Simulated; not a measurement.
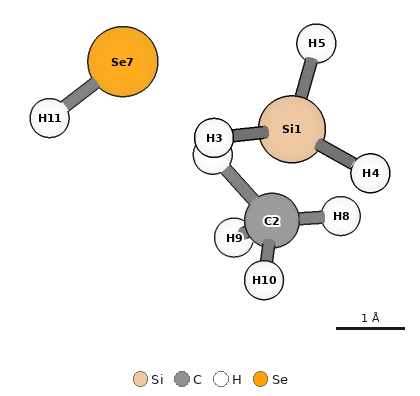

The input geometry (ball-and-stick view, seen at a tilt; atoms are numbered from 1 in the order of the input).

# Geometry relaxation of CH8SeSi

- system: CH8SeSi
- method: RKS PBE0-D4/def2-SVP

The input holds or restrains some coordinates. Forces given for the steps count only the free coordinates. Figures and captions count atoms from 1; the log counts them from 0 in places.

**The input**
```yaml
crystal:
  periodic: [false, false, false]
  atoms:
    - {symbol: Si, position_ang: [-1.147900, 0.652000, -0.111400]}
    - {symbol: C, position_ang: [0.027300, -0.959200, 0.609800]}
    - {symbol: H, position_ang: [-1.011200, 0.643000, -1.554800]}
    - {symbol: H, position_ang: [-2.462300, 0.134400, 0.285400]}
    - {symbol: H, position_ang: [-0.794900, 1.822000, 0.665700]}
    - {symbol: H, position_ang: [0.780700, -0.019500, 0.075300]}
    - {symbol: Se, position_ang: [2.018900, 1.280800, -0.645200]}
    - {symbol: H, position_ang: [-0.385600, -0.930200, 1.616000]}
    - {symbol: H, position_ang: [1.034900, -1.372500, 0.777800]}
    - {symbol: H, position_ang: [-0.465300, -1.732100, 0.024300]}
    - {symbol: H, position_ang: [2.405400, 0.481200, -1.742900]}
basis:
  gaussian: {orbitals: def2-SVP}
hamiltonian: {xc: pbe0, dispersion: d4}
relax: {f_tol: 0.04, max_steps: 150, escape_saddle: false, constraints: [{distance: [0, 6]}, {distance: [1, 5]}, {distance: [0, 1]}, {distance: [5, 6]}]}
```

Hardware: 4 threads of Arm Neoverse V1, 23 GiB of memory available, shared host.

Command:
```bash
dft run in.yaml --threads 4 --pin off --events-out ev --progress --plain --max-ram 9574MiB
```

**Output**
```
Functional definition: PBE0
  name "PBE0"
  cite "Adamo & Barone, J. Chem. Phys. 110, 6158 (1999) doi:10.1063/1.478522"
  cite "Perdew, Burke & Ernzerhof, Phys. Rev. Lett. 77, 3865 (1996) doi:10.1103/PhysRevLett.77.3865"
  parent pbe
  parameter a = 0.25
  parameter kappa = 0.804
  parameter beta = 0.06672455060314922
  exchange = (1 - a)*pbe_x(kappa = kappa, mu = beta*pi^2/3) + a*exact_x
  correlation = pbe_c(beta = beta)
1109 factors; integrals over basis functions are off by at most 6.4e-4 eV
mean field evaluation 1: about -74365.2193 eV, gradient 3.5e1 eV
mean field evaluation 2: about -74364.6242 eV, gradient 3.7e1 eV
mean field evaluation 4: about -74368.3303 eV, gradient 1.6e0 eV
mean field evaluation 8: about -74368.3413 eV, gradient 4.7e-2 eV
mean field -74368.34127033 eV, -2732.9861330126 hartree, gradient 4.3e-5 eV, S^2 0.000000; 0 other end points of the search recorded, 0 dependent functions left out
the calculation of the forces begins
reference -74368.34129630 eV, -2732.9861339668 hartree; 31, 31 occupied and 73, 73 virtual orbitals, 1109 factors
relax step   1: F+E_penalty+E_count = -74368.52511664 eV  Δ(F+E_penalty+E_count) = +0.000e0 eV  max|allowed force component| = 1.296e0 eV/Å  Δτ_max = 0.0000 Å  (24 SCF iters, accepted)
  distance Si 0 - Se 6 held at 3.272454 Å   reaction = +6.1763e-1 eV/Å
  distance C 1 - H 5 held at 1.317702 Å   reaction = -1.3856e0 eV/Å
  distance Si 0 - C 1 held at 2.120658 Å   reaction = +1.5146e0 eV/Å
  distance H 5 - Se 6 held at 1.934694 Å   reaction = +4.2731e-1 eV/Å
these checks for a lower state are left out or cut short: starts, cluster_reference, orbital_swaps, neighbouring_geometries, increment
1109 factors; integrals over basis functions are off by at most 7.0e-4 eV
mean field evaluation 16: about -74368.3560 eV, gradient 7.1e0 eV
mean field -74368.47205979 eV, -2732.9909394366 hartree, gradient 2.0e-5 eV, S^2 0.000000; 0 other end points of the search recorded, 0 dependent functions left out
the calculation of the forces begins
reference -74368.47208579 eV, -2732.9909403918 hartree; 31, 31 occupied and 73, 73 virtual orbitals, 1109 factors
relax step   2: F+E_penalty+E_count = -74368.65672896 eV  Δ(F+E_penalty+E_count) = -1.316e-1 eV  max|allowed force component| = 2.493e-1 eV/Å  Δτ_max = 0.1445 Å  (28 SCF iters, accepted)
  distance Si 0 - Se 6 held at 3.272454 Å   reaction = +3.0498e-1 eV/Å
  distance C 1 - H 5 held at 1.317702 Å   reaction = -1.5737e0 eV/Å
  distance Si 0 - C 1 held at 2.120658 Å   reaction = +1.2603e0 eV/Å
  distance H 5 - Se 6 held at 1.934694 Å   reaction = +6.4490e-1 eV/Å
these checks for a lower state are left out or cut short: starts, cluster_reference, orbital_swaps, neighbouring_geometries, increment
1109 factors; integrals over basis functions are off by at most 7.2e-4 eV
mean field -74368.48417394 eV, -2732.9913846232 hartree, gradient 6.0e-5 eV, S^2 0.000000; 0 other end points of the search recorded, 0 dependent functions left out
the calculation of the forces begins
reference -74368.48420005 eV, -2732.9913855826 hartree; 31, 31 occupied and 73, 73 virtual orbitals, 1109 factors
relax step   3: F+E_penalty+E_count = -74368.66843361 eV  Δ(F+E_penalty+E_count) = -1.170e-2 eV  max|allowed force component| = 1.923e-1 eV/Å  Δτ_max = 0.0831 Å  (23 SCF iters, accepted)
  distance Si 0 - Se 6 held at 3.272454 Å   reaction = +2.1389e-1 eV/Å
  distance C 1 - H 5 held at 1.317702 Å   reaction = -1.7596e0 eV/Å
  distance Si 0 - C 1 held at 2.120658 Å   reaction = +1.2598e0 eV/Å
  distance H 5 - Se 6 held at 1.934694 Å   reaction = +5.6057e-1 eV/Å
these checks for a lower state are left out or cut short: starts, cluster_reference, orbital_swaps, neighbouring_geometries, increment
1109 factors; integrals over basis functions are off by at most 7.2e-4 eV
mean field evaluation 32: about -74368.4916 eV, gradient 2.6e-4 eV
mean field -74368.49157786 eV, -2732.9916567124 hartree, gradient 1.3e-5 eV, S^2 0.000000; 0 other end points of the search recorded, 0 dependent functions left out
the calculation of the forces begins
reference -74368.49160388 eV, -2732.9916576686 hartree; 31, 31 occupied and 73, 73 virtual orbitals, 1109 factors
relax step   4: F+E_penalty+E_count = -74368.67662100 eV  Δ(F+E_penalty+E_count) = -8.187e-3 eV  max|allowed force component| = 1.193e-1 eV/Å  Δτ_max = 0.1694 Å  (27 SCF iters, accepted)
  distance Si 0 - Se 6 held at 3.272454 Å   reaction = +2.0167e-1 eV/Å
  distance C 1 - H 5 held at 1.317702 Å   reaction = -1.5539e0 eV/Å
  distance Si 0 - C 1 held at 2.120658 Å   reaction = +1.3567e0 eV/Å
  distance H 5 - Se 6 held at 1.934694 Å   reaction = +6.7797e-1 eV/Å
these checks for a lower state are left out or cut short: starts, cluster_reference, orbital_swaps, neighbouring_geometries, increment
1109 factors; integrals over basis functions are off by at most 7.0e-4 eV
mean field -74368.49485683 eV, -2732.9917772122 hartree, gradient 5.3e-5 eV, S^2 0.000000; 0 other end points of the search recorded, 0 dependent functions left out
the calculation of the forces begins
reference -74368.49488279 eV, -2732.9917781664 hartree; 31, 31 occupied and 73, 73 virtual orbitals, 1109 factors
relax step   5: F+E_penalty+E_count = -74368.67989736 eV  Δ(F+E_penalty+E_count) = -3.276e-3 eV  max|allowed force component| = 1.420e-1 eV/Å  Δτ_max = 0.0920 Å  (24 SCF iters, accepted)
  distance Si 0 - Se 6 held at 3.272454 Å   reaction = +1.8134e-1 eV/Å
  distance C 1 - H 5 held at 1.317702 Å   reaction = -1.5688e0 eV/Å
  distance Si 0 - C 1 held at 2.120658 Å   reaction = +1.3575e0 eV/Å
  distance H 5 - Se 6 held at 1.934694 Å   reaction = +6.8226e-1 eV/Å
these checks for a lower state are left out or cut short: starts, cluster_reference, orbital_swaps, neighbouring_geometries, increment
1109 factors; integrals over basis functions are off by at most 7.1e-4 eV
mean field -74368.49726119 eV, -2732.9918655707 hartree, gradient 4.3e-5 eV, S^2 0.000000; 0 other end points of the search recorded, 0 dependent functions left out
the calculation of the forces begins
reference -74368.49728713 eV, -2732.9918665242 hartree; 31, 31 occupied and 73, 73 virtual orbitals, 1109 factors
relax step   6: F+E_penalty+E_count = -74368.68237273 eV  Δ(F+E_penalty+E_count) = -2.475e-3 eV  max|allowed force component| = 1.732e-2 eV/Å  Δτ_max = 0.0441 Å  (24 SCF iters, accepted)
```

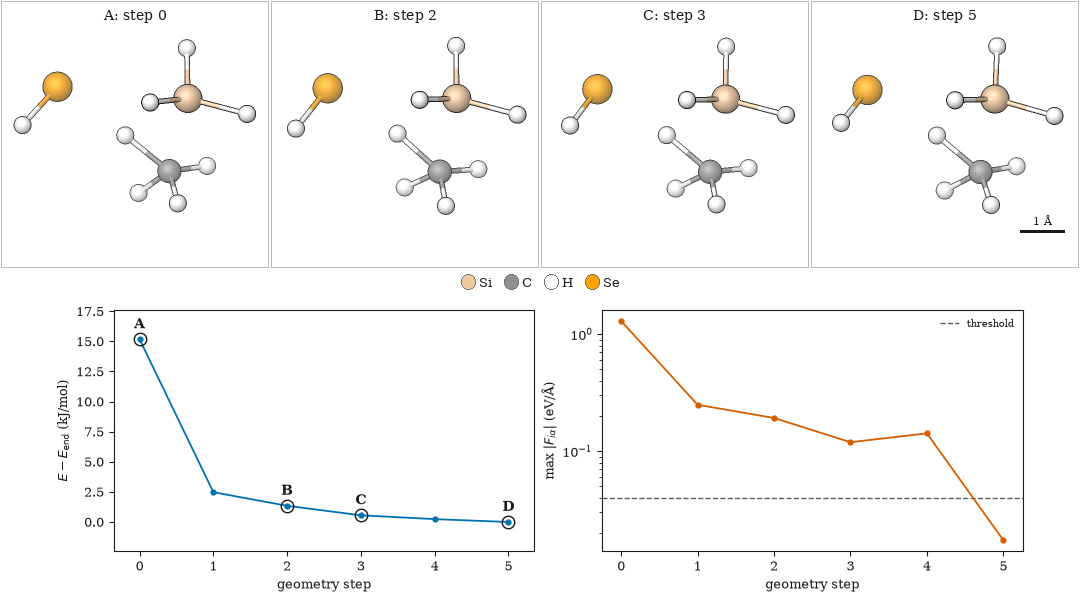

Frames of the restrained relaxation (ball-and-stick view, seen at a tilt) above the curves, on which the letters mark them (the first geometry is step 0 here and step 1 in the log).

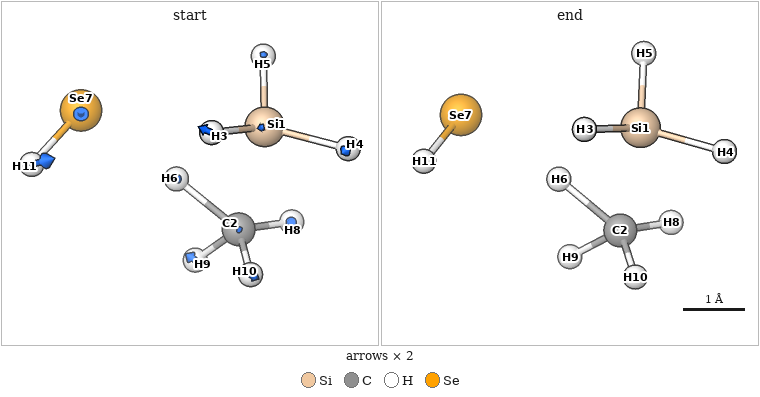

Before (left) and after (right) the restrained relaxation, at one scale (ball-and-stick view, seen at a tilt). The blue arrows give the displacements, magnified 2 times. The atom that moves furthest after the best rigid fit is H11 (0.29 Å). Largest moves by element: H 0.29 Å, Se 0.18 Å, Si 0.07 Å, C 0.04 Å. Distances before and after: Se7–H11 1.412 → 1.474 Å, Si1–H4 1.467 → 1.501 Å, Si1–H3 1.450 → 1.478 Å, C2–H10 1.088 → 1.103 Å. Among the angles that change: H6–C2–H9 78.8° → 71.5°, H6–C2–H10 123.2° → 127.1°, H6–C2–H8 125.0° → 121.1°. The energy falls by 15.2 kJ/mol in 5 geometry steps. The largest force component goes from 1.3 to 0.017 eV/Å. (Atoms are counted from 1 in the order of the input.)

```
  distance Si 0 - Se 6 held at 3.272454 Å   reaction = +1.8847e-1 eV/Å
  distance C 1 - H 5 held at 1.317702 Å   reaction = -1.5733e0 eV/Å
  distance Si 0 - C 1 held at 2.120658 Å   reaction = +1.3282e0 eV/Å
  distance H 5 - Se 6 held at 1.934694 Å   reaction = +6.7984e-1 eV/Å
1109 factors; integrals over basis functions are off by at most 7.1e-4 eV
mean field -74368.49726119 eV, -2732.9918655707 hartree, gradient 4.3e-5 eV, S^2 0.000000; 1 other end points of the search recorded, 0 dependent functions left out
the calculation of the forces begins
reference -74368.49728713 eV, -2732.9918665242 hartree; 31, 31 occupied and 73, 73 virtual orbitals, 1109 factors
Total energy: -74368.68239868 eV, -2732.9986692479 hartree
Atom 0 at    -1.089871     0.643936    -0.148401 Å, force     0.879173    -0.985935     0.485288 eV/Å
Atom 1 at     0.020363    -0.979646     0.644412 Å, force    -1.588855    -0.133669     0.097328 eV/Å
Atom 2 at    -0.917932     0.704943    -1.615363 Å, force     0.004351     0.000933    -0.006558 eV/Å
Atom 3 at    -2.444380     0.089977     0.187479 Å, force    -0.000278     0.003561     0.000906 eV/Å
Atom 4 at    -0.825304     1.863683     0.643702 Å, force    -0.001438     0.001403    -0.002139 eV/Å
Atom 5 at     0.771880    -0.025259     0.133820 Å, force     1.369627     1.568653    -0.845344 eV/Å
Atom 6 at     2.112509     1.211913    -0.510509 Å, force    -0.658499    -0.470402     0.234266 eV/Å
Atom 7 at    -0.324951    -0.933961     1.689420 Å, force     0.005360    -0.008559    -0.004804 eV/Å
Atom 8 at     1.074879    -1.304415     0.685553 Å, force    -0.006770     0.008364     0.006752 eV/Å
Atom 9 at    -0.504365    -1.779993     0.095305 Å, force    -0.004320     0.007799     0.016984 eV/Å
Atom 10 at     2.127173     0.508722    -1.805417 Å, force     0.001649     0.007852     0.017318 eV/Å
Dipole moment:    -0.830374    -0.598518     0.212766 e Å
```

**Trajectory as extended XYZ (Å, eV, eV/Å), 6 frames, from step=1 to step=6**
```
11
Properties=species:S:1:pos:R:3:forces:R:3 step=1 energy=-74368.52512
Si   -1.1479    0.6520   -0.1114    1.4696  -1.3618   0.3565
C     0.0273   -0.9592    0.6098   -1.3040   0.0941   0.0923
H    -1.0112    0.6430   -1.5548   -0.0145   0.1214  -0.5728
H    -2.4623    0.1344    0.2854   -0.5271  -0.2290   0.2141
H    -0.7949    1.8220    0.6657    0.1339   0.5611   0.2611
H     0.7807   -0.0195    0.0753    1.1829   1.3079  -0.7949
Se    2.0189    1.2808   -0.6452   -0.8515   0.4783   1.5556
H    -0.3856   -0.9302    1.6160   -0.2811  -0.0345   0.5193
H     1.0349   -1.3725    0.7778    0.2294   0.3777  -0.1905
H    -0.4653   -1.7321    0.0243   -0.3215  -0.3869  -0.2672
H     2.4054    0.4812   -1.7429    0.2840  -0.9283  -1.1734
11
Properties=species:S:1:pos:R:3:forces:R:3 step=2 energy=-74368.65673
Si   -1.1298    0.6491   -0.1417    1.0825  -1.0372   0.5918
C     0.0228   -0.9670    0.6047   -1.3897  -0.3704   0.1557
H    -1.0581    0.6877   -1.6112    0.0339   0.0005  -0.1366
H    -2.4514    0.1251    0.3088   -0.1650  -0.0680  -0.0022
H    -0.7734    1.8586    0.6157   -0.0212   0.1407   0.0547
H     0.7548   -0.0187    0.0558    1.3131   1.6729  -0.6025
Se    2.0561    1.2862   -0.5331   -0.6679  -0.5698   0.2089
H    -0.3499   -0.9682    1.6429   -0.0292   0.1057  -0.0231
H     1.0849   -1.2769    0.7023   -0.1656   0.1642  -0.0983
H    -0.4572   -1.7790    0.0361   -0.0415  -0.0349  -0.0322
H     2.3011    0.4030   -1.6803    0.0507  -0.0038  -0.1162
11
Properties=species:S:1:pos:R:3:forces:R:3 step=3 energy=-74368.66843
Si   -1.1255    0.6533   -0.1242    0.9117  -0.9990   0.4038
C     0.0190   -0.9724    0.6136   -1.6269  -0.3663   0.3229
H    -1.0348    0.7035   -1.6013    0.0129  -0.0065   0.0444
H    -2.4610    0.1148    0.2980   -0.0110   0.0064  -0.0093
H    -0.7994    1.8795    0.6373   -0.0190  -0.0153  -0.0035
H     0.7476    0.0142    0.1318    1.3833   1.5370  -0.9764
Se    2.0610    1.2463   -0.5754   -0.5681  -0.4524   0.2302
H    -0.3964   -1.0072    1.6405    0.0733   0.0320  -0.1663
H     1.0898   -1.2336    0.7277   -0.1272   0.0367  -0.0114
H    -0.4204   -1.7862    0.0030    0.0772   0.1923   0.0502
H     2.3200    0.3876   -1.7509   -0.1063   0.0352   0.1153
11
Properties=species:S:1:pos:R:3:forces:R:3 step=4 energy=-74368.67662
Si   -1.1030    0.6410   -0.1360    0.9324  -0.8792   0.5275
C     0.0273   -0.9762    0.6412   -1.6479  -0.0678   0.0374
H    -0.9656    0.7045   -1.6068    0.0199  -0.0327  -0.0002
H    -2.4598    0.1101    0.2331    0.0447  -0.0247  -0.0025
H    -0.7957    1.8593    0.6421   -0.0402   0.0217   0.0064
H     0.7784   -0.0167    0.1397    1.3153   1.6112  -0.8483
Se    2.0898    1.2276   -0.5496   -0.6264  -0.4696   0.2916
H    -0.3923   -0.9829    1.6614   -0.0149  -0.0230  -0.0459
H     1.0877   -1.2622    0.7588   -0.0268  -0.0130  -0.0303
H    -0.4353   -1.7535    0.0118    0.0479  -0.1072   0.0900
H     2.1684    0.4488   -1.7956   -0.0040  -0.0160  -0.0256
11
Properties=species:S:1:pos:R:3:forces:R:3 step=5 energy=-74368.67990
Si   -1.0920    0.6490   -0.1394    0.8826  -1.0147   0.4029
C     0.0236   -0.9721    0.6509   -1.6315  -0.1479  -0.0275
H    -0.9158    0.7329   -1.6052    0.0083  -0.0041   0.0087
H    -2.4427    0.0754    0.1698   -0.0276   0.0068   0.0431
H    -0.8470    1.8597    0.6703    0.0221   0.0279   0.0118
H     0.7700   -0.0194    0.1298    1.3648   1.5808  -0.8316
Se    2.1075    1.2090   -0.5375   -0.6485  -0.4334   0.3055
H    -0.3351   -0.9431    1.6903    0.0079   0.0130   0.0506
H     1.0783   -1.2892    0.6925    0.0577  -0.0002   0.0522
H    -0.4874   -1.7691    0.0859   -0.0250  -0.0166   0.0142
H     2.1408    0.4669   -1.8075   -0.0108  -0.0116  -0.0299
11
Properties=species:S:1:pos:R:3:forces:R:3 step=6 energy=-74368.68237
Si   -1.0899    0.6439   -0.1484    0.8792  -0.9859   0.4853
C     0.0204   -0.9796    0.6444   -1.5889  -0.1337   0.0973
H    -0.9179    0.7049   -1.6154    0.0044   0.0009  -0.0066
H    -2.4444    0.0900    0.1875   -0.0003   0.0036   0.0009
H    -0.8253    1.8637    0.6437   -0.0014   0.0014  -0.0021
H     0.7719   -0.0253    0.1338    1.3696   1.5687  -0.8453
Se    2.1125    1.2119   -0.5105   -0.6585  -0.4704   0.2343
H    -0.3250   -0.9340    1.6894    0.0054  -0.0086  -0.0048
H     1.0749   -1.3044    0.6856   -0.0068   0.0084   0.0068
H    -0.5044   -1.7800    0.0953   -0.0043   0.0078   0.0170
H     2.1272    0.5087   -1.8054    0.0016   0.0079   0.0173
```

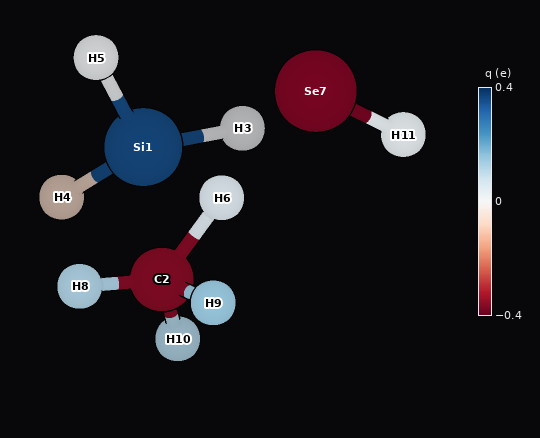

Mulliken charges, as the colour of each atom (ball-and-stick view, seen at a tilt; atoms are numbered from 1 in the order of the input). By element: Si +0.35, C −0.36, H −0.07 to +0.15 and Se −0.38 e.

**Results in brief**

```tsv
quantity	value
outcome	converged under the restraints of the input
total energy	−74368.6824 eV
mean-field energy	−74368.4973 eV
dispersion energy	−0.1851 eV
SCF solution under orbital rotations	stable
largest force (length of the vector) at the end, held atoms and coordinates included	2.247 eV/Å
dipole moment	5.02 D
wall time	11 s (CPU time 37 s)
peak memory	0.24 GiB
```
